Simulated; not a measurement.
Si: geometry relaxation (part 1 of 2)

System: Si (P6₃/mmc, 4 atoms in the cell).
Method: DFT PBEsol, scalar-relativistic, plane waves, PAW, no spin polarisation.

The structure was made by swapping elements on the sites of another compound; it need not be a known phase. It belongs to a series of runs on one base structure; here: C -> Si on all its sites, cell and atoms relaxed. Figures and captions count atoms from 1; the log counts them from 0 in places.

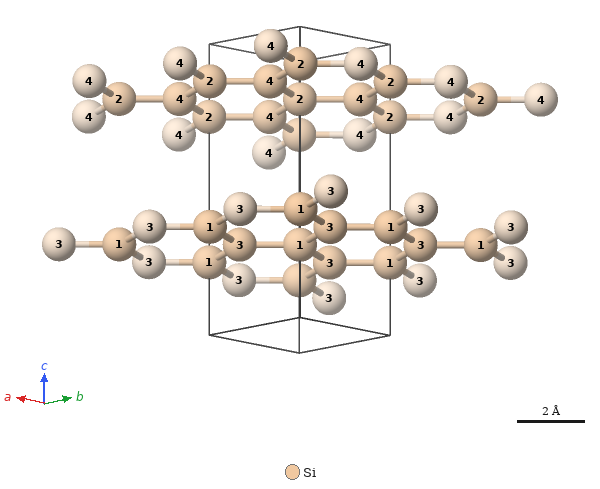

Fig. 1: The starting structure (ball-and-stick view of the cell of the calculation, repeated 2 × 2 × 1, seen at an oblique angle; neighbours outside the cell are drawn fainter; atoms are numbered from 1 in the order of the input).

Summary:

| quantity | value |
| --- | --- |
| outcome | converged |
| space group (tolerance 0.01 Å) | P6₃/mmc (194) |
| electrons treated | 16 |
| free energy | −2483.7974 eV |
| Fermi energy | 6.533 eV |
| gap on the k-point mesh | none (metallic) |
| pressure | 0.00 GPa |
| final volume | 78.83 Å³ |
| largest force (length of the vector) at the end | under 0.001 eV/Å |
| final cell | a = 3.925 Å, b = 3.925 Å, c = 5.910 Å, α = 90.00°, β = 90.00°, γ = 120.00° |
| hardware | 1 thread of Intel Xeon (Granite Rapids), 32 GiB of memory available, shared host |
| wall time | 11 s |
| peak memory | 0.37 GiB |

The input:
```yaml
crystal:
  lattice:
    - [3.1197136812, 0.0, 0.0]
    - [-1.5598568406, 2.7017513004, 0.0]
    - [0.0, 0.0, 9.2534698313]
  atoms:
    - { symbol: Si, position: [0.0, 0.0, 0.25] }
    - { symbol: Si, position: [0.0, 0.0, 0.75] }
    - { symbol: Si, position: [0.3333333333, 0.6666666667, 0.25] }
    - { symbol: Si, position: [0.6666666667, 0.3333333333, 0.75] }
basis:
  ecutwfc: 420
kpoints:
  mp_grid: { grid: [6, 6, 2] }
hamiltonian:
  xc: pbesol
scf:
  occupations: { method: gaussian, width: 0.1 }
output:
  forces: true
  stress: true
  eigenvalues: true
relax:
  adjacent_minimum: "off"
  f_tol: 0.05
  max_steps: 60
  cell: { stress_tol: 0.5 }
```

Command:
```bash
dft run input.yaml --threads 1 --pin off --max-ram 2560MiB --backend cpu --events-out ev --progress --plain --runs-dir out
```

Log:
```
Engine: dft, x86_64-unknown-linux-gnu
Pseudopotentials: kind: paw
Pseudopotential: Si, paw, valence charge 4, recommended cutoff 420 eV (normal), Si.paw
Functional definition: PBEsol
  exchange = pbesol_x
  correlation = pbesol_c
Crystal: 4 atoms, lattice volume = 77.995 Å³
Basis set: ecut = 420 eV, 1531 PW (Γ), exchange–correlation on 48×48×128 points (8 copies of the dense FFT grid, shifted against one another)
Bands: 12, of which v1, the nominal top of the filled ones, is band 8 counted from 1 (7 counted from 0)
Symmetry: 24 space group operations
Space group: P63/mmc (ITA 194), of the structure as read, at distance tolerance 4.3e-5 Å
k-points: 14 of 72
Non-local potential: Si, projectors of the file, l = 0: 2, l = 1: 2, l = 2: 2
PAW form: soft (Blöchl's): semilocal exchange-correlation on the pseudo side does not see the compensation charge
PAW frozen core: Si, regenerated for the run's functional, and the local potential with it (the file was generated under x = pbe(κ = 0.804, μ = 0.2195149727645171), c = pbe(β = 0.06672455060314922))
PAW one-centre angular grid: Si, 110 points (default); XC on 64 Gauss nodes
Initial density: superposition of atomic densities (neutral atoms: chi_scale 0, normalization atom), corrected by the library's trained network
Initial wavefunctions: pseudopotential atomic-orbital guess
Functional: x = pbesol(κ = 0.804, μ = 0.12345679012345678), c = pbesol(β = 0.046)
SCF iter   1: F=—  HF=-2468.203900 eV  |F-HF|=—  |Δ(HF+E_count)|=         —  Δρ=4.41e-3  dr2=9.81e-3  ethr=1.77e-3  ⟨swp⟩=7.4  Hψ=1338  notcnv=0
preconditioner: auto → LDOS  [metal: Δε(μ)=0.015 eV  Ē_g=8.931 eV  σ=0.100 eV  W_gap=0.08  n_scr=6 (ndim 8)  ℏωp=16.8 eV  f_vac=0.049  D(μ)=1.95/eV (n_scr^D=6)  β→1.0]
SCF iter   2: F=—  HF=-2468.207176 eV  |F-HF|=—  |Δ(HF+E_count)|=   3.28e-3  Δρ=1.06e-3  dr2=1.48e-3  ethr=6.13e-5  ⟨swp⟩=2.4  Hψ=409  notcnv=0
SCF iter   3: F=—  HF=-2468.207022 eV  |F-HF|=—  |Δ(HF+E_count)|=   1.54e-4  Δρ=3.16e-4  dr2=1.26e-4  ethr=9.26e-6  ⟨swp⟩=2.1  Hψ=276  notcnv=0
SCF iter   4: F=—  HF=-2468.207077 eV  |F-HF|=—  |Δ(HF+E_count)|=   5.55e-5  Δρ=7.02e-5  dr2=1.10e-5  ethr=7.91e-7  ⟨swp⟩=2.0  Hψ=193  notcnv=0
SCF iter   5: F=—  HF=-2468.207108 eV  |F-HF|=—  |Δ(HF+E_count)|=   3.10e-5  Δρ=1.11e-5  dr2=6.32e-8  ethr=6.85e-8  ⟨swp⟩=2.4  Hψ=271  notcnv=0
SCF iter   6: F=-2468.207108 eV  HF=-2468.207108 eV  |F-HF|=1.37e-9  |Δ(HF+E_count)|=   1.55e-7  Δρ=1.79e-6  dr2=1.89e-9  ethr=3.95e-10  ⟨swp⟩=3.5  Hψ=803  notcnv=0
SCF 1 converged in 6 iterations: F = -2468.207108 eV  dr2 = 1.89e-9
  greatest PAW one-centre occupation: 0.779 electrons in one spin orbital (limit 2), on the Si atom at site 1 (counted from 0), in its partial waves of l = 0
relax step   1: F+E_penalty+E_count = -2468.20710840 eV  Δ(F+E_penalty+E_count) = +0.000e0 eV  max|allowed force component| = 1.480e-16 eV/Å  Δτ_max = 0.0000 Å  P = +110.080 GPa  Ω = 77.995 Å³  (6 SCF iters, dr2 threshold 1.00e-7 eV, accepted)
Crystal: 4 atoms, lattice volume = 85.747 Å³
Basis set: ecut = 420 eV, 1723 PW (Γ), exchange–correlation on 48×48×128 points (8 copies of the dense FFT grid, shifted against one another)
Initial density: handed on by an earlier stage of this run
Initial wavefunctions: those handed on with the density
iter 1 solved again at ethr=1.62e-3 eV; its pass at ethr=3.10e-3 eV (dr2=2.60e-1 eV) is discarded
SCF iter   1: F=—  HF=-2474.812930 eV  |F-HF|=—  |Δ(HF+E_count)|=         —  Δρ=1.23e-2  dr2=2.54e-1  ethr=1.62e-3  ⟨swp⟩=1.0  Hψ=1365  notcnv=0
preconditioner: auto → LDOS  [metal: Δε(μ)=0.020 eV  Ē_g=8.474 eV  σ=0.100 eV  W_gap=0.11  n_scr=6 (ndim 8)  ℏωp=16.0 eV  f_vac=0.043  D(μ)=1.83/eV (n_scr^D=4)  β→1.0]
SCF iter   2: F=—  HF=-2474.686632 eV  |F-HF|=—  |Δ(HF+E_count)|=   1.26e-1  Δρ=4.92e-3  dr2=1.37e-2  ethr=1.59e-3  ⟨swp⟩=2.0  Hψ=329  notcnv=0
preconditioner: auto → none  [metal: Δε(μ)=0.019 eV  Ē_g=8.592 eV  σ=0.100 eV  W_gap=0.11  n_scr=6 (ndim 8)  ℏωp=16.0 eV  f_vac=0.009  D(μ)=1.85/eV (n_scr^D=4)  β→0.5]
SCF iter   3: F=—  HF=-2474.689389 eV  |F-HF|=—  |Δ(HF+E_count)|=   2.76e-3  Δρ=1.28e-3  dr2=9.80e-4  ethr=8.56e-5  ⟨swp⟩=2.1  Hψ=378  notcnv=0
SCF iter   4: F=—  HF=-2474.689833 eV  |F-HF|=—  |Δ(HF+E_count)|=   4.44e-4  Δρ=6.12e-5  dr2=1.48e-6  ethr=6.13e-6  ⟨swp⟩=2.0  Hψ=215  notcnv=0
SCF iter   5: F=—  HF=-2474.689855 eV  |F-HF|=—  |Δ(HF+E_count)|=   2.22e-5  Δρ=2.59e-5  dr2=2.37e-7  ethr=9.25e-9  ⟨swp⟩=2.4  Hψ=289  notcnv=0
SCF iter   6: F=-2474.689855 eV  HF=-2474.689855 eV  |F-HF|=2.14e-8  |Δ(HF+E_count)|=   6.84e-8  Δρ=1.05e-5  dr2=5.27e-8  ethr=1.48e-9  ⟨swp⟩=3.5  Hψ=766  notcnv=0
SCF 2 converged in 6 iterations: F = -2474.689855 eV  dr2 = 5.27e-8
[... from here on the iterations of each SCF are left out, up to the last one ...]
relax step   2: F+E_penalty+E_count = -2474.68985496 eV  Δ(F+E_penalty+E_count) = -6.483e0 eV  max|allowed force component| = 2.891e-17 eV/Å  Δτ_max = 0.0000 Å  P = +69.742 GPa  Ω = 85.747 Å³  energy of the carried Pulay correction = -2.286e-3 eV  (6 SCF iters, dr2 threshold 4.00e-7 eV, accepted)
Crystal: 4 atoms, lattice volume = 93.804 Å³
Basis set: ecut = 420 eV, 1855 PW (Γ), exchange–correlation on 48×48×128 points (8 copies of the dense FFT grid, shifted against one another)
preconditioner: auto → LDOS  [metal: Δε(μ)=0.024 eV  Ē_g=8.154 eV  σ=0.100 eV  W_gap=0.13  n_scr=4 (ndim 8)  ℏωp=15.3 eV  f_vac=0.014  D(μ)=1.82/eV (n_scr^D=4)  β→1.0]
preconditioner: auto → none  [metal: Δε(μ)=0.024 eV  Ē_g=8.257 eV  σ=0.100 eV  W_gap=0.13  n_scr=4 (ndim 8)  ℏωp=15.3 eV  f_vac=0.000  D(μ)=1.84/eV (n_scr^D=4)  β→0.5]
SCF 3 converged in 6 iterations: F = -2478.890618 eV  dr2 = 1.64e-8
relax step   3: F+E_penalty+E_count = -2478.89061765 eV  Δ(F+E_penalty+E_count) = -4.201e0 eV  max|allowed force component| = 3.701e-17 eV/Å  Δτ_max = 0.0000 Å  P = +41.486 GPa  Ω = 93.804 Å³  energy of the carried Pulay correction = -4.462e-3 eV  (6 SCF iters, dr2 threshold 4.00e-7 eV, accepted)
Crystal: 4 atoms, lattice volume = 102.083 Å³
Basis set: ecut = 420 eV, 1993 PW (Γ), exchange–correlation on 48×48×128 points (8 copies of the dense FFT grid, shifted against one another)
preconditioner: auto → none  [metal: Δε(μ)=0.028 eV  Ē_g=7.832 eV  σ=0.100 eV  W_gap=0.16  n_scr=4 (ndim 8)  ℏωp=14.7 eV  f_vac=0.004  D(μ)=1.81/eV (n_scr^D=4)]
SCF 4 converged in 6 iterations: F = -2481.391295 eV  dr2 = 4.96e-10
relax step   4: F+E_penalty+E_count = -2481.39129510 eV  Δ(F+E_penalty+E_count) = -2.501e0 eV  max|allowed force component| = 6.014e-17 eV/Å  Δτ_max = 0.0000 Å  P = +21.900 GPa  Ω = 102.083 Å³  energy of the carried Pulay correction = -6.519e-3 eV  (6 SCF iters, dr2 threshold 4.00e-7 eV, accepted)
Crystal: 4 atoms, lattice volume = 110.036 Å³
Basis set: ecut = 420 eV, 2191 PW (Γ), exchange–correlation on 48×48×128 points (8 copies of the dense FFT grid, shifted against one another)
preconditioner: auto → Kerker (q_TF=auto, 1.978 Å⁻¹)  [metal: Δε(μ)=0.035 eV  Ē_g=7.507 eV  σ=0.100 eV  W_gap=0.19  n_scr=10 (ndim 8)  ℏωp=14.2 eV  f_vac=0.000  D(μ)=1.78/eV (n_scr^D=4)]
SCF 5 converged in 7 iterations: F = -2482.649746 eV  dr2 = 4.30e-8
relax step   5: F+E_penalty+E_count = -2482.64974647 eV  Δ(F+E_penalty+E_count) = -1.258e0 eV  max|allowed force component| = 9.969e-17 eV/Å  Δτ_max = 0.0000 Å  P = +8.510 GPa  Ω = 110.036 Å³  energy of the carried Pulay correction = -8.375e-3 eV  (7 SCF iters, dr2 threshold 4.00e-7 eV, accepted)
Crystal: 4 atoms, lattice volume = 110.737 Å³
Basis set: ecut = 420 eV, 2177 PW (Γ), exchange–correlation on 48×48×128 points (8 copies of the dense FFT grid, shifted against one another)
preconditioner: auto → Kerker (q_TF=auto, 1.976 Å⁻¹)  [metal: Δε(μ)=0.054 eV  Ē_g=7.282 eV  σ=0.100 eV  W_gap=0.28  n_scr=10 (ndim 8)  ℏωp=14.1 eV  f_vac=0.000  D(μ)=1.61/eV (n_scr^D=4)]
SCF 6 converged in 6 iterations: F = -2483.012068 eV  dr2 = 3.72e-7
relax step   6: F+E_penalty+E_count = -2483.01206806 eV  Δ(F+E_penalty+E_count) = -3.623e-1 eV  max|allowed force component| = 2.035e-16 eV/Å  Δτ_max = 0.0000 Å  P = +1.869 GPa  Ω = 110.737 Å³  energy of the carried Pulay correction = -8.782e-3 eV  (6 SCF iters, dr2 threshold 4.00e-7 eV, accepted)
Crystal: 4 atoms, lattice volume = 107.228 Å³
Basis set: ecut = 420 eV, 2103 PW (Γ), exchange–correlation on 48×48×128 points (8 copies of the dense FFT grid, shifted against one another)
preconditioner: auto → Kerker (q_TF=auto, 1.987 Å⁻¹)  [metal: Δε(μ)=0.086 eV  Ē_g=7.209 eV  σ=0.100 eV  W_gap=0.40  n_scr=10 (ndim 8)  ℏωp=14.3 eV  f_vac=0.000  D(μ)=1.27/eV (n_scr^D=2)]
SCF 7 converged in 5 iterations: F = -2483.088561 eV  dr2 = 3.95e-7
relax step   7: F+E_penalty+E_count = -2483.08856113 eV  Δ(F+E_penalty+E_count) = -7.649e-2 eV  max|allowed force component| = 8.327e-17 eV/Å  Δτ_max = 0.0000 Å  P = -0.303 GPa  Ω = 107.228 Å³  energy of the carried Pulay correction = -8.256e-3 eV  (5 SCF iters, dr2 threshold 4.00e-7 eV, accepted)
Crystal: 4 atoms, lattice volume = 102.106 Å³
Basis set: ecut = 420 eV, 2019 PW (Γ), exchange–correlation on 48×48×128 points (8 copies of the dense FFT grid, shifted against one another)
preconditioner: auto → Kerker (q_TF=auto, 2.003 Å⁻¹)  [metal: Δε(μ)=0.138 eV  Ē_g=7.199 eV  σ=0.100 eV  W_gap=0.48  n_scr=10 (ndim 8)  ℏωp=14.7 eV  f_vac=0.000  D(μ)=0.83/eV (n_scr^D=2)]
SCF 8 converged in 5 iterations: F = -2483.149781 eV  dr2 = 6.24e-8
relax step   8: F+E_penalty+E_count = -2483.14978078 eV  Δ(F+E_penalty+E_count) = -6.122e-2 eV  max|allowed force component| = 2.776e-17 eV/Å  Δτ_max = 0.0000 Å  P = -1.089 GPa  Ω = 102.106 Å³  energy of the carried Pulay correction = -7.318e-3 eV  (5 SCF iters, dr2 threshold 4.00e-7 eV, accepted)
Crystal: 4 atoms, lattice volume = 96.503 Å³
Basis set: ecut = 420 eV, 1897 PW (Γ), exchange–correlation on 48×48×128 points (8 copies of the dense FFT grid, shifted against one another)
preconditioner: auto → none  [insulator: Δε(μ)=0.190 eV  Ē_g=7.197 eV  σ=0.100 eV  W_gap=0.66  n_scr=10 (ndim 8)  ℏωp=15.1 eV  f_vac=0.000  D(μ)=1.20/eV (n_scr^D=2)  ε∞_Penn≈5.4]
SCF 9 converged in 6 iterations: F = -2483.215883 eV  dr2 = 1.75e-11
relax step   9: F+E_penalty+E_count = -2483.21588257 eV  Δ(F+E_penalty+E_count) = -6.610e-2 eV  max|allowed force component| = 2.868e-16 eV/Å  Δτ_max = 0.0000 Å  P = -1.362 GPa  Ω = 96.503 Å³  energy of the carried Pulay correction = -6.190e-3 eV  (6 SCF iters, dr2 threshold 4.00e-7 eV, accepted)
Crystal: 4 atoms, lattice volume = 90.753 Å³
Basis set: ecut = 420 eV, 1799 PW (Γ), exchange–correlation on 48×48×128 points (8 copies of the dense FFT grid, shifted against one another)
preconditioner: auto → none  [insulator: Δε(μ)=0.138 eV  Ē_g=7.223 eV  σ=0.100 eV  W_gap=0.61  n_scr=10 (ndim 8)  ℏωp=15.6 eV  f_vac=0.000  D(μ)=2.80/eV (n_scr^D=22)  ε∞_Penn≈5.7]
SCF 10 converged in 6 iterations: F = -2483.333205 eV  dr2 = 3.19e-11
relax step  10: F+E_penalty+E_count = -2483.33320463 eV  Δ(F+E_penalty+E_count) = -1.173e-1 eV  max|allowed force component| = 1.295e-16 eV/Å  Δτ_max = 0.0000 Å  P = -1.553 GPa  Ω = 90.753 Å³  energy of the carried Pulay correction = -4.933e-3 eV  (6 SCF iters, dr2 threshold 4.00e-7 eV, accepted)
Crystal: 4 atoms, lattice volume = 85.045 Å³
Basis set: ecut = 420 eV, 1689 PW (Γ), exchange–correlation on 48×48×128 points (8 copies of the dense FFT grid, shifted against one another)
preconditioner: auto → none  [insulator: Δε(μ)=0.131 eV  Ē_g=7.330 eV  σ=0.100 eV  W_gap=0.56  n_scr=10 (ndim 8)  ℏωp=16.1 eV  f_vac=0.000  D(μ)=1.15/eV (n_scr^D=2)  ε∞_Penn≈5.8]
SCF 11 converged in 6 iterations: F = -2483.587429 eV  dr2 = 3.22e-11
relax step  11: F+E_penalty+E_count = -2483.58742853 eV  Δ(F+E_penalty+E_count) = -2.542e-1 eV  max|allowed force component| = 1.249e-16 eV/Å  Δτ_max = 0.0000 Å  P = -1.764 GPa  Ω = 85.045 Å³  energy of the carried Pulay correction = -3.592e-3 eV  (6 SCF iters, dr2 threshold 4.00e-7 eV, accepted)
Crystal: 4 atoms, lattice volume = 79.821 Å³
Basis set: ecut = 420 eV, 1567 PW (Γ), exchange–correlation on 48×48×128 points (8 copies of the dense FFT grid, shifted against one another)
preconditioner: auto → none  [insulator: Δε(μ)=0.269 eV  Ē_g=7.411 eV  σ=0.100 eV  W_gap=0.59  n_scr=8 (ndim 8)  ℏωp=16.6 eV  f_vac=0.000  D(μ)=0.57/eV (n_scr^D=2)  ε∞_Penn≈6.0]
SCF 12 converged in 6 iterations: F = -2483.737162 eV  dr2 = 3.73e-11
relax step  12: F+E_penalty+E_count = -2483.73716248 eV  Δ(F+E_penalty+E_count) = -1.497e-1 eV  max|allowed force component| = 8.327e-17 eV/Å  Δτ_max = 0.0000 Å  P = -1.213 GPa  Ω = 79.821 Å³  energy of the carried Pulay correction = -2.293e-3 eV  (6 SCF iters, dr2 threshold 4.00e-7 eV, accepted)
Crystal: 4 atoms, lattice volume = 78.916 Å³
preconditioner: auto → none  [insulator: Δε(μ)=0.279 eV  Ē_g=7.427 eV  σ=0.100 eV  W_gap=0.59  n_scr=8 (ndim 8)  ℏωp=16.7 eV  f_vac=0.000  D(μ)=0.61/eV (n_scr^D=2)  ε∞_Penn≈6.1]
SCF 13 converged in 6 iterations: F = -2483.739762 eV  dr2 = 8.16e-13
relax step  13: F+E_penalty+E_count = -2483.73976213 eV  Δ(F+E_penalty+E_count) = -2.600e-3 eV  max|allowed force component| = 5.688e-17 eV/Å  Δτ_max = 0.0000 Å  P = -0.670 GPa  Ω = 78.916 Å³  energy of the carried Pulay correction = -2.044e-3 eV  (6 SCF iters, dr2 threshold 4.00e-7 eV, accepted)
Crystal: 4 atoms, lattice volume = 78.528 Å³
Basis set: ecut = 420 eV, 1519 PW (Γ), exchange–correlation on 48×48×128 points (8 copies of the dense FFT grid, shifted against one another)
preconditioner: auto → none  [insulator: Δε(μ)=0.174 eV  Ē_g=7.469 eV  σ=0.100 eV  W_gap=0.72  n_scr=8 (ndim 8)  ℏωp=16.8 eV  f_vac=0.000  D(μ)=0.34/eV (n_scr^D=0)  ε∞_Penn≈6.0]
SCF 14 converged in 6 iterations: F = -2483.742125 eV  dr2 = 2.61e-12
relax step  14: F+E_penalty+E_count = -2483.74212490 eV  Δ(F+E_penalty+E_count) = -2.363e-3 eV  max|allowed force component| = 1.920e-16 eV/Å  Δτ_max = 0.0000 Å  P = +0.045 GPa  Ω = 78.528 Å³  energy of the carried Pulay correction = -1.912e-3 eV  (6 SCF iters, dr2 threshold 4.00e-7 eV, accepted)
Basis set: ecut = 420 eV, 1519 PW (Γ), exchange–correlation on 54×54×80 points (8 copies of the dense FFT grid, shifted against one another)
Initial wavefunctions: pseudopotential atomic-orbital guess (no wavefunctions were taken with the density)
preconditioner: auto → none  [insulator: Δε(μ)=0.175 eV  Ē_g=7.465 eV  σ=0.100 eV  W_gap=0.72  n_scr=8 (ndim 8)  ℏωp=16.8 eV  f_vac=0.000  D(μ)=0.34/eV (n_scr^D=0)  ε∞_Penn≈6.0]
SCF 15 converged in 6 iterations: F = -2483.796789 eV  dr2 = 4.84e-13
relax step  15: F+E_penalty+E_count = -2483.79678947 eV  Δ(F+E_penalty+E_count) = -5.466e-2 eV  max|allowed force component| = 1.897e-16 eV/Å  Δτ_max = 0.0000 Å  P = +0.442 GPa  Ω = 78.528 Å³  stress off target by 6.61e-1 GPa  SCF on the basis re-selected at this cell (its energy is not comparable with the rows above)  (6 SCF iters)
basis re-selected at this cell: Δ(F+E_penalty+E_count) = -5.466e-2 eV, ΔP = +0.397 GPa vs the last step (what re-selecting the basis moved, of the pressure what is left beyond the Pulay correction that the steps carried, after the strain that the cell walked since its last selection, with what the two solves' SCF thresholds leave and, on support functions, any second-order correction that the steps lacked; it is no measure of the basis error at this ecutwfc). The dense FFT grid was sized anew with the basis: this SCF ran on 27×27×40 points, the steps before it on 24×24×64, so part of this shift can come from that change (see relax.cell in the input reference). This SCF's stress stands 6.61e-1 GPa from its target on what of the cell is left free (relax.cell.stress_tol is 5.00e-1 GPa) and its largest allowed force component is 1.90e-16 eV/Å (relax.f_tol is 5.00e-2 eV/Å): not within both, so this SCF does not close the relaxation
Crystal: 4 atoms, lattice volume = 78.833 Å³
Basis set: ecut = 420 eV, 1531 PW (Γ), exchange–correlation on 54×54×80 points (8 copies of the dense FFT grid, shifted against one another)
preconditioner: auto → none  [insulator: Δε(μ)=0.130 eV  Ē_g=7.441 eV  σ=0.100 eV  W_gap=0.55  n_scr=8 (ndim 8)  ℏωp=16.7 eV  f_vac=0.000  D(μ)=0.46/eV (n_scr^D=0)  ε∞_Penn≈6.1]
SCF 16 converged in 6 iterations: F = -2483.797368 eV  dr2 = 1.39e-12
relax step  16: F+E_penalty+E_count = -2483.79736827 eV  Δ(F+E_penalty+E_count) = -5.788e-4 eV  max|allowed force component| = 1.688e-16 eV/Å  Δτ_max = 0.0000 Å  P = +0.004 GPa  Ω = 78.833 Å³  energy of the carried Pulay correction = -6.135e-5 eV  (6 SCF iters, dr2 threshold 4.00e-7 eV, accepted)
iter 1 solved again at ethr=9.13e-8 eV; its pass at ethr=3.10e-3 eV (dr2=1.46e-5 eV) is discarded
```
